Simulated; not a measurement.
# SrMg (Fm-3m): displacement scan with seeded SCF runs in Python

The task is a displacement scan with seeded SCF runs, for SrMg (Fm-3m).

Program: an electronic-structure code through its Python package. Level of theory: DFT r2SCAN+D3(BJ) with three-body term, plane waves, PAW. These are calculated values, not measurements.

## Step 1: Starting point

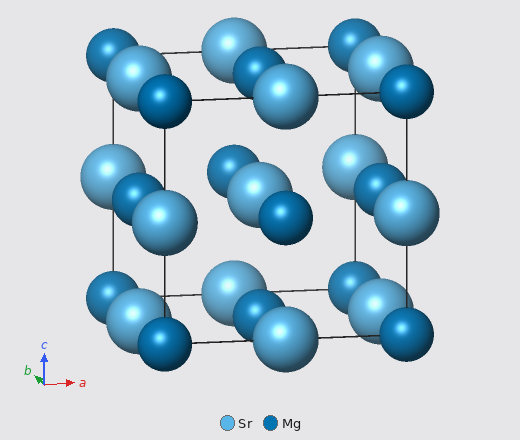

The starting structure, viewed slightly off an axis; strontium blue, magnesium blue. The cell is the conventional one. Atoms on cell faces are repeated.

The script holds or builds the structure itself.

## Step 2: The code

File walk_srmg.py:

```python
import dft as az
import numpy as np

lattice = az.Lattice.of(
    [0.0, 3.49951, 3.49951],
    [3.49951, 0.0, 3.49951],
    [3.49951, 3.49951, 0.0],
)
sites = [
    ("Sr", [0.5, 0.5, 0.5]),
    ("Mg", [0.0, 0.0, 0.0]),
]
system = az.Crystal(lattice=lattice)
for symbol, position in sites:
    system = system.atom(symbol, position)

start = np.array(system.resolved().sites[1].position)
previous, rows = None, []
for step in range(6):
    target = start + step * 0.01 * np.eye(3)[0]
    calc = (
        system.move(1, to=target).calculation()
        .functional("r2scan", dispersion="d3bjatm")
        .scf(extra_bands=12, algorithm="direct_min")
        .occupations(az.OccupationsMethod.FERMI_DIRAC)
        .initial_density(normalization="cell")
        .kpoints(spacing=0.68)
        .forces()
    )
    session = calc.session()
    if previous is not None:
        session.seed_next_step(previous)
    previous = session.plan(retain="wavefunctions").execute()
    report = previous.report
    shift = float(np.linalg.norm((target - start) @ np.array(report["lattice"]["cell_ang"])))
    rows.append((step, shift, report["lagrangian_ev"], float(np.linalg.norm(report["forces_ev_ang"][1])), report["n_iterations"], report["n_symmetry_ops"]))
rows = [(row[0], row[1], 1000 * (row[2] - rows[0][2]), *row[3:]) for row in rows]
for row in rows:
    print("; ".join(f"{name} = {round(v, 4) if isinstance(v, float) else v}" for name, v in zip(["step", "moved A", "dE meV", "force on it eV/A", "iterations", "symmetry operations"], row)))
```

## Step 3: What the engine is handed

The package turns the script's settings into the engine's input (first run):

```yaml
crystal:
  lattice:
    - [0.0, 3.49951, 3.49951]
    - [3.49951, 0.0, 3.49951]
    - [3.49951, 3.49951, 0.0]
  atoms:
    - { symbol: Sr, position: [0.5, 0.5, 0.5] }
    - { symbol: Mg, position: [0.0, 0.0, 0.0] }
kpoints:
  mp_grid:
    kspacing: 0.68
hamiltonian:
  xc: r2scan
  dispersion: d3bjatm
scf:
  algorithm: direct_min
  n_extra_bands: 12
  occupations:
    method: fermi_dirac
  initial_density:
    normalization: cell
output:
  forces: true
```

## Step 4: Launch

Run with:

```sh
> python walk_srmg.py
```

The program printed:

```text
DeckWarning: basis.ecutwfc = 500 eV, auto-derived from the records' recommended cutoffs: set by Sr (their level for a meta-GGA)
step = 0; moved A = 0.0; dE meV = 0.0; force on it eV/A = 0.0; iterations = 4; symmetry operations = 48
step = 1; moved A = 0.0495; dE meV = 2.4664; force on it eV/A = 0.0997; iterations = 4; symmetry operations = 4
step = 2; moved A = 0.099; dE meV = 9.8657; force on it eV/A = 0.1994; iterations = 4; symmetry operations = 4
step = 3; moved A = 0.1485; dE meV = 22.1972; force on it eV/A = 0.299; iterations = 4; symmetry operations = 4
step = 4; moved A = 0.198; dE meV = 39.4597; force on it eV/A = 0.3986; iterations = 4; symmetry operations = 4
step = 5; moved A = 0.2475; dE meV = 61.6513; force on it eV/A = 0.4982; iterations = 4; symmetry operations = 4
```

(Warnings from the package without file and line.)

Wall time 55 s (1 thread of Arm Neoverse V2, shared host); peak memory 0.62 GiB.

## Step 5: What changed from run to run

The engine's inputs for some of the other runs:

Run 2, against run 1:

```diff
@@ -8 +8 @@
-    - { symbol: Mg, position: [0.0, 0.0, 0.0] }
+    - { symbol: Mg, position: [0.01, 0.0, 0.0] }
```

Run 4, against run 1:

```diff
@@ -8 +8 @@
-    - { symbol: Mg, position: [0.0, 0.0, 0.0] }
+    - { symbol: Mg, position: [0.03, 0.0, 0.0] }
```

Run 6, against run 1:

```diff
@@ -8 +8 @@
-    - { symbol: Mg, position: [0.0, 0.0, 0.0] }
+    - { symbol: Mg, position: [0.05, 0.0, 0.0] }
```

Lines on the test bed's own set-up are left out of the output.

## Step 6: What each run gave

The 6 runs, in the order started:

```csv
run,shift of atom 2 from run 1 (Å),energy from run 1 (meV/atom),SCF cycles,CPU time (s)
1,0.000,0.00,4,3.6
2,0.049,1.23,4,10
3,0.099,4.93,4,10
4,0.148,11.10,4,10
5,0.198,19.73,4,10
6,0.247,30.83,4,10
```

Energies are free energies F = E - TS of the smeared occupations. 

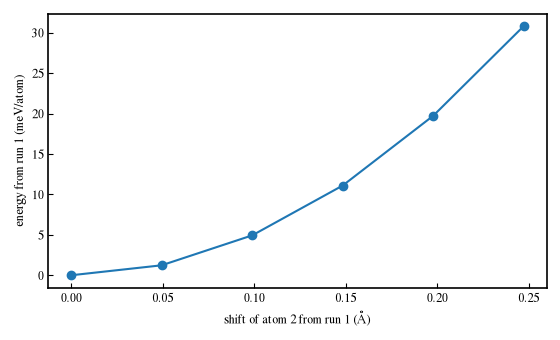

Energy against shift of atom 2 from run 1; lines join the points.

## Step 7: Summary of results

```
                                    quantity           value
                               runs compared               6
                             range of energy  30.83 meV/atom
lowest point, shift of atom 2 from run 1 (Å)           0.000
```

The lowest point is at the first value of the scan; the highest lies 30.8 meV/atom above it. For a metal this mesh is coarse. This cell is a computed structure, which may not be the phase found in nature. The first step keeps the crystal's symmetry; the moved atom lowers it.
